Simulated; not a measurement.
# Si_Li (+1) in a 54-atom cell of LiF (Fm-3m), part 2 of 2

Wanted: the geometry of Si_Li at charge +1 in LiF (Fm-3m), and the states that it brings. We take a cell of 54 host atoms with 1 Li taken out and 1 Si put in.

Plane-wave PAW DFT, PBEsol; relaxation and single points of a defect supercell at fixed charge in a uniform background.

So far: The starting structure; Geometry, PBEsol.

## 3. Single point on the relaxed structure

Level of this step: plane-wave PAW DFT, PBEsol; single point of a charged defect supercell on the structure relaxed with PBEsol; PAW set soft_1.

The relaxed structure is kept and the sampling changed to a 2×2×2 shifted mesh. This run also reports how far each state near the gap is spread.

The sampling is now a 2×2×2 shifted mesh.

The input, qp1.point/input.yaml:

```yaml
crystal:
  checkpoint: "../qp1.relax.run"
  host: checkpoint
total_charge: 1
basis:
  ecutwfc: 420
  xc_grid: 2
hamiltonian:
  xc: pbesol
  pseudopotentials: { kind: paw, paw: { folder: soft_1 }, xc_functional: pbe }
kpoints:
  mp_grid: { grid: [2, 2, 2], shift: [0.5, 0.5, 0.5] }
scf:
  occupations: { method: fermi_dirac, width: 0.01 }
  max_iter: 100
output:
  forces: true
  eigenvalues: true
  charged_corrections:
    epsilon: 2.09
    static_epsilon: 9.46
    defect_position: [0.666667, 0.666667, 0.333333]
  eigenstates: { localisation: true }
  populations: true
  band_densities: [{ bands: [v1, v1] }, { bands: [c1, c1] }]
  write_density: true
  write_potential: true
  volumetric_format: npy
checkpoint:
  read: "../qp1.relax.run"
  write: "../qp1.point.run"
  compress: false
  write_wavefunctions: false
  write_every: 100000
```

On the command line:

```sh
dft run input.yaml --threads 4 --pin off --max-ram 7536MiB --backend cpu --events-out ev --progress --plain --runs-dir out
```

Numbers of over 12 decimals in the logs are rounded to 6 here.

What it wrote:

```text
[...]
crystal.checkpoint: the structure is that of <dir>, a `relax` run, at its step 11: its result, under pbesol at a charge of 1 e; 54 atoms read, 0 with a starting moment; crystal.structure_sha256 for this input is
[...]
Crystal: 54 atoms, lattice volume = 434.138 Å³
Basis set: ecut = 420 eV, 8441 PW (Γ), exchange–correlation on 120×120×120 points (8 copies of the dense FFT grid, shifted against one another)
Bands: 189, of which v1, the nominal top of the filled ones, is band 135 counted from 1 (134 counted from 0)
Symmetry: 1 space group operations
[...]
k-points: 4 of 8 (time reversal used)
[...]
Stability of the state it starts from, as read at its close in the unpolarized treatment: not read negative (Ritz values of 1 − χ₀K, real part plus size of imaginary part, from 1.0 to 1.2, by its mixing steps under no symmetry)
[...]
iter 1 solved again at ethr=7.48e-7 eV; its pass at ethr=3.10e-3 eV (dr2=2.02e-3 eV) is discarded
[...]
SCF iter   6: F=-27595.796574 eV  HF=-27595.796574 eV  |F-HF|=1.07e-9  |Δ(HF+E_count)|=   1.66e-7  Δρ=1.93e-6  dr2=8.74e-9  ethr=3.70e-11  ⟨swp⟩=5.0  Hψ=3709  notcnv=0
SCF 1 converged in 6 iterations: F = -27595.796574 eV  dr2 = 8.74e-9
[...]
SCF converged after 6 iterations
Free energy (F): -27595.796574 eV
[...]
Internal energy: -27595.796574 eV  (E = F + TS)
E sigma→0 (E₀):  -27595.796574 eV
Fermi energy:    7.316453 eV
[...]
--- Forces (eV/Å), atoms counted from 1 ---
  atom   1  Li    -0.00039079     0.00037020    -0.00622648
  atom   2  F      0.00163587     0.00318658     0.00177259
  [... 18 atoms left out ...]
  atom  21  Li    -0.00751695     0.00800727     0.00103469
  [... 6 atoms left out ...]
  atom  28  F     -0.00182945    -0.00573109    -0.02960569
  [... 3 atoms left out ...]
  atom  32  F      0.00048580    -0.02619330    -0.00428716
  atom  33  Li     0.00006026     0.00652790     0.00337205
  atom  34  F      0.02313862    -0.00243648     0.00099951
  atom  35  Li    -0.01163041     0.00085765     0.01016896
  [... 8 atoms left out ...]
  atom  44  F     -0.04828912    -0.00763228    -0.00424600
  [... 1 atom left out ...]
  atom  46  F      0.00514123     0.05039500     0.00576776
  [... 3 atoms left out ...]
  atom  50  F      0.00472750     0.00040834     0.04190655
  atom  51  Si     0.02174471    -0.01608911    -0.01389401
  [... 3 atoms left out ...]
  max |Σ_I F_I| component: 2.10e-5 eV/Å
--- Charged-cell corrections in eV (Makov–Payne, q = +1.000 e, ε = 2.090 of the electrons, 9.460 with the ions) ---
[...]
E_corr1          = +1.314032  (monopole, q²α_M/2εL)
  F Makov-Payne    = n/a  (the rows are of the electrons' constant alone; dft place-levels tells what screens the charge)
[...]
--- Band table (eV) ---
[...]
[... further k-points left out ...]
--- Löwdin populations: 54 sites ---
  site symbol       q [e]
     0     Li      2.2161
     1      F      7.7180
  [... 18 atoms left out ...]
    20     Li      2.2249
  [... 6 atoms left out ...]
    27      F      7.6510
  [... 3 atoms left out ...]
    31      F      7.6545
    32     Li      2.2249
    33      F      7.6541
    34     Li      2.2247
  [... 8 atoms left out ...]
    43      F      7.5322
  [... 1 atom left out ...]
    45      F      7.5314
  [... 3 atoms left out ...]
    49      F      7.5353
    50     Si      3.0747
  [... 3 atoms left out ...]
  spilling = 0.005891 (of n_electrons = 270.000000)
--- Band densities, each state counted as filled ---
  window                                       electrons  max residual (eV)  cut levels
  bands: [v1, v1]                               2.000000             2.7e-9           0
  bands: [c1, c1]                               2.000000             8.2e-5           0
```

It took 25 s on 4 threads of Intel Xeon Platinum 8375C at 2.90GHz (Ice Lake), shared host; peak memory 1.8 GiB.

Reading the cycles: dr2 is the Hartree energy of the density residual (eV), the measure of convergence; HF is the Harris–Foulkes estimate of the energy, which meets the free energy F at convergence.

Under PBEsol at a 2×2×2 shifted mesh the largest force component on this structure is 0.05 eV/Å.

From eigenstates.tsv, first k-point; energies on the run's zero. The participation number counts the atoms that a state is spread over, of 54; bands count from 0.

| spin | band | energy (eV) | occupation | participation | largest share on | share |
| --- | --- | --- | --- | --- | --- | --- |
| both | 129 | 1.189 | 2.00 | 20.6 | F2 | 0.10 |
| both | 130 | 1.212 | 2.00 | 22.8 | F42 | 0.08 |
| both | 131 | 1.227 | 2.00 | 22.3 | F52 | 0.07 |
| both | 132 | 1.293 | 2.00 | 23.6 | F54 | 0.06 |
| both | 133 | 1.329 | 2.00 | 18.6 | F24 | 0.11 |
| both | 134 | 5.064 | 2.00 | 4.6 | Si51 | 0.42 |
| both | 135 | 9.497 | 0.00 | 6.3 | Si51 | 0.36 |
| both | 136 | 9.617 | 0.00 | 5.7 | Si51 | 0.38 |
| both | 137 | 10.171 | 0.00 | 9.2 | Si51 | 0.28 |
| both | 138 | 11.136 | 0.00 | 48.5 | Si51 | 0.05 |
| both | 139 | 11.903 | 0.00 | 46.1 | F26 | 0.03 |

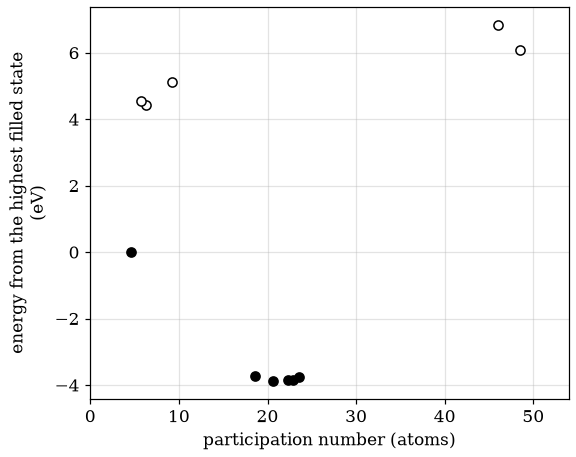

States next to the filling edge at the first k-point: energy against spread. Filled marks are occupied, open marks empty.

Under PBEsol at the first k-point of a 2×2×2 shifted mesh, the highest filled state is spread over 5 of 54 atoms, and the lowest empty one, 4.43 eV above it, is spread over 6 of 54 atoms.

Valence electrons by atom (Löwdin), nearest atoms first, with the excess over far atoms of the same element, which can also hold differences between inequivalent host sites (the log counts sites from 0):

| atom | distance from the centre (Å) | electrons | excess |
| --- | --- | --- | --- |
| Si51 | 0.12 | 3.075 | - |
| F44 | 1.96 | 7.532 | -0.186 |
| F46 | 1.96 | 7.531 | -0.187 |
| F50 | 1.97 | 7.535 | -0.183 |
| F28 | 2.23 | 7.651 | -0.067 |
| F32 | 2.24 | 7.655 | -0.064 |
| F34 | 2.24 | 7.654 | -0.064 |
| Li33 | 2.82 | 2.225 | 0.008 |

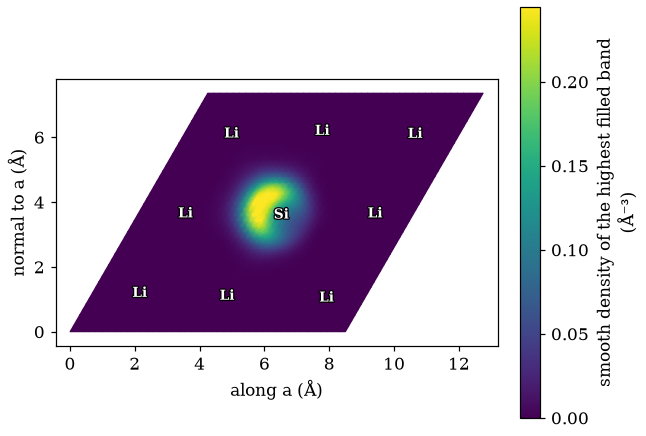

Smooth density of the highest filled band in the ac plane at fractional y = 0.667, through the centre, with atoms of Li and Si within 0.45 Å of it.

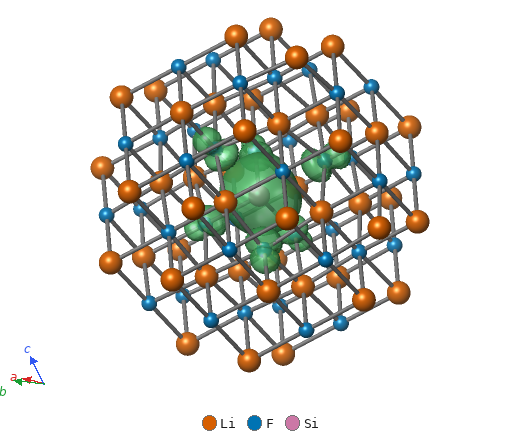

Surface of smooth density of the highest filled band = 0.055 Å⁻³, which holds about 70 % of the integral of its size. Atoms within 5.5 Å of the centre are drawn.

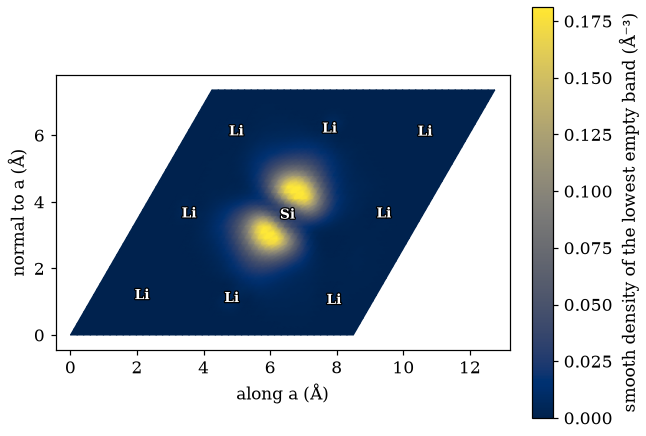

Smooth density of the lowest empty band in the ac plane at fractional y = 0.667, through the centre, with atoms of Li and Si within 0.45 Å of it.

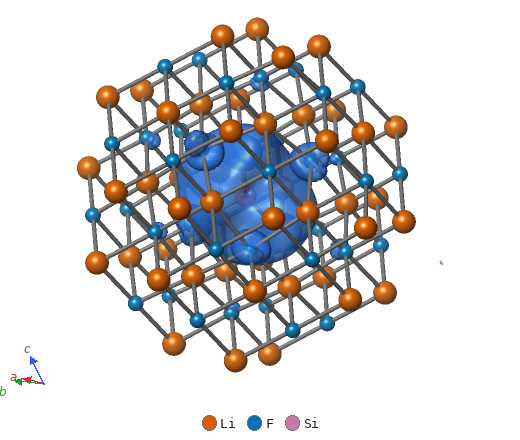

Surface of smooth density of the lowest empty band = 0.018 Å⁻³, which holds about 70 % of the integral of its size. Atoms within 5.5 Å of the centre are drawn.

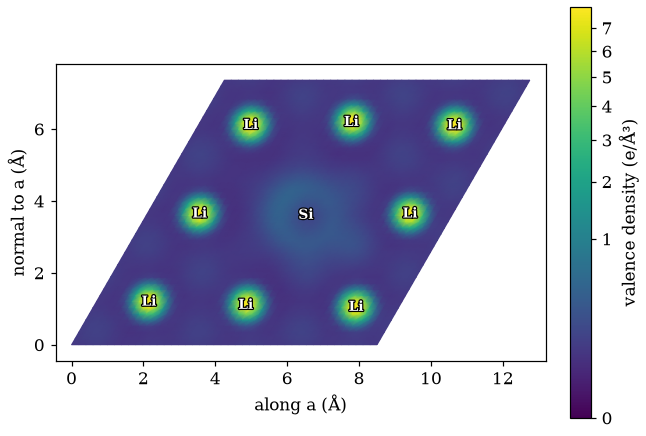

Valence density in the ac plane at fractional y = 0.667, through the centre, with atoms of Li and Si within 0.45 Å of it. It is the smooth field of the valence electrons, not physical close to the nuclei. The colour scale is stretched toward low values.

From the caveats of place-levels on the PBEsol run of this state at a 2×2×2 shifted mesh, each cut to its opening words:

- charge +1: it parts from the run at its places by a charge that spreads by about 1.3 Å along one vector (1.2 Å or more is wide), by its potential at epsilon 2.09, taken [...]
- charge +1: its alignment with the host at atomic sites is doubtful: the cell is too small to show whether the defect's potential has decayed: take a larger one

## 4. Outcome

```json
{"charge": "+1", "total moment": "none, the run has no spin polarisation", "energy gained in the first finished relaxation of this state as set up": "1.33 eV, from the randomly displaced start", "largest displacement from the ideal sites": "0.25 Å", "neighbours of Si51": "F 1.88, F 1.88, F 1.89, F 2.30, F 2.31, F 2.31 Å", "move of Si51 off its site": "0.12 Å", "highest filled state at the first k-point": "spread over 5 of 54 atoms", "lowest empty state at the first k-point": "4.43 eV above it, spread over 6 of 54 atoms"}
```

**Reading.** At charge +1 the cell relaxes by 1.33 eV from its start (a figure that depends in part on that start) in its first finished relaxation; after the last one (PBEsol) atoms stand up to 0.25 Å from the ideal sites; at the first k-point the highest filled state is spread over 5 of 54 atoms and the lowest empty one lies 4.43 eV above it. place-levels (PBEsol) holds charge +1 at 0 μB, and puts (+2/+1) at 3.90 eV and (+1/0) at 6.74 eV above the valence top, with a gap of 9.06 eV. The energy fell by 1.328 eV from the randomly displaced start; against the sites as typed, F32 ends farthest off, by 0.25 Å, once the mean shift is taken out. Against a neutral run at the same places, place-levels reads the difference in charge as wide (1.32 Å where it is widest against the cell, wide from 1.20 Å); the carrier so read can be that of either run. Limits: the images are only 8.5 Å apart; PBEsol makes the gap too small and tends to spread out bound carriers.

[Logs are printed without paths, hosts, clocks, repeated set-up lines and the standing remarks that a program may print on its own settings, such as how far it seeks lower states.]

[Hosts, paths, dates, database ids (printed as entryN), source tags and the programs' standing remarks are cut or masked in the printed files.]

[A defect's name tells the site on which it was built; relaxed atoms can leave that site.]

[For some hosts the program warned that the k-mesh of the response run may be too coarse for force constants and the static dielectric constant; such warnings are not shown here.]
